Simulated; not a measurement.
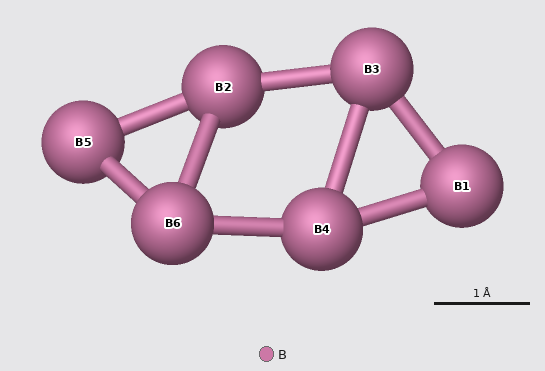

Fig. 1: The input geometry (ball-and-stick view, seen at a tilt; atoms are numbered from 1 in the order of the input). Bond lengths as drawn: B–B 1.55 to 1.80 Å.

Single-point calculation, with input and output: B6 (charge +1)

System: B6, charge +1, multiplicity 2.
Method: UKS PBE0-D4/def2-SVP.

The geometry comes from this level: PBE0-D4/def2-SVP.

Output:
```
Functional definition: PBE0
  name "PBE0"
  cite "Adamo & Barone, J. Chem. Phys. 110, 6158 (1999) doi:10.1063/1.478522"
  cite "Perdew, Burke & Ernzerhof, Phys. Rev. Lett. 77, 3865 (1996) doi:10.1103/PhysRevLett.77.3865"
  parent pbe
  parameter a = 0.25
  parameter kappa = 0.804
  parameter beta = 0.06672455060314922
  exchange = (1 - a)*pbe_x(kappa = kappa, mu = beta*pi^2/3) + a*exact_x
  correlation = pbe_c(beta = beta)
924 factors; their error is unknown
mean field evaluation 1: about -4020.7082 eV, gradient 3.8e1 eV
mean field evaluation 2: about -3994.4013 eV, gradient 7.2e1 eV
mean field evaluation 4: about -4030.8625 eV, gradient 5.4e0 eV
mean field evaluation 8: about -4031.2428 eV, gradient 2.8e-1 eV
mean field evaluation 16: about -4031.2298 eV, gradient 2.8e-3 eV
mean field evaluation 32: about -4030.3921 eV, gradient 4.1e0 eV
mean field -4031.22976268 eV, -148.1449613126 hartree, gradient 2.5e-5 eV, S^2 0.929464; 3 other end points of the search recorded, 0 dependent functions left out
reference -4031.22979144 eV, -148.1449623698 hartree; 15, 14 occupied and 69, 70 virtual orbitals, 924 factors
Total energy: -4031.36506240 eV, -148.1499334858 hartree
```

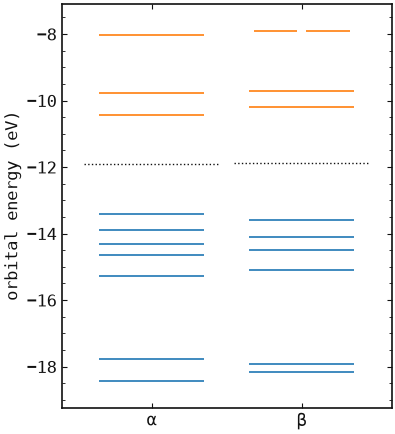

Fig. 2: Orbital energies near the frontier for α and β spins; the dotted line parts filled from empty levels, and levels within 0.02 eV of each other stand side by side. α: highest filled −13.40 eV, lowest empty −10.42 eV, 2.98 eV apart; β: highest filled −13.59 eV, lowest empty −10.19 eV, 3.40 eV apart.

This output came from the following input.

The input:
```yaml
crystal:
  periodic: [false, false, false]
  atoms:
    - {symbol: B, position_ang: [-2.000335, 0.293145, -0.022126]}
    - {symbol: B, position_ang: [0.496200, -0.816182, -0.139347]}
    - {symbol: B, position_ang: [-1.035256, -0.875337, 0.321771]}
    - {symbol: B, position_ang: [-0.505443, 0.821458, 0.038922]}
    - {symbol: B, position_ang: [1.959967, -0.270104, -0.416323]}
    - {symbol: B, position_ang: [1.084866, 0.847019, 0.217093]}
basis:
  gaussian: {orbitals: def2-SVP}
total_charge: 1
magnetization: {spin_polarized: true, initial_magnetization: 1}
hamiltonian: {xc: pbe0, dispersion: d4}
output: {orbitals: {seedname: orbitals}}
```

Launched with:
```bash
dft run in.yaml --threads 4 --pin off --events-out ev --progress --plain --max-ram 3916MiB
```

Key numbers:

- outcome: converged
- total energy: −4031.3651 eV
- mean-field energy: −4031.2298 eV
- dispersion energy: −0.1353 eV
- ⟨S²⟩: 0.929
- SCF solution under orbital rotations: stable
- HOMO (either spin): −13.40 eV
- LUMO (either spin): −10.42 eV
- hardware: 4 threads of Arm Neoverse V1, 23 GiB of memory available, shared host
- wall time: 1.8 s (CPU time 6.3 s)
- peak memory: 0.18 GiB

Remarks:

⟨S²⟩ is 0.93 against 0.75 for a pure state: the solution is spin-contaminated.
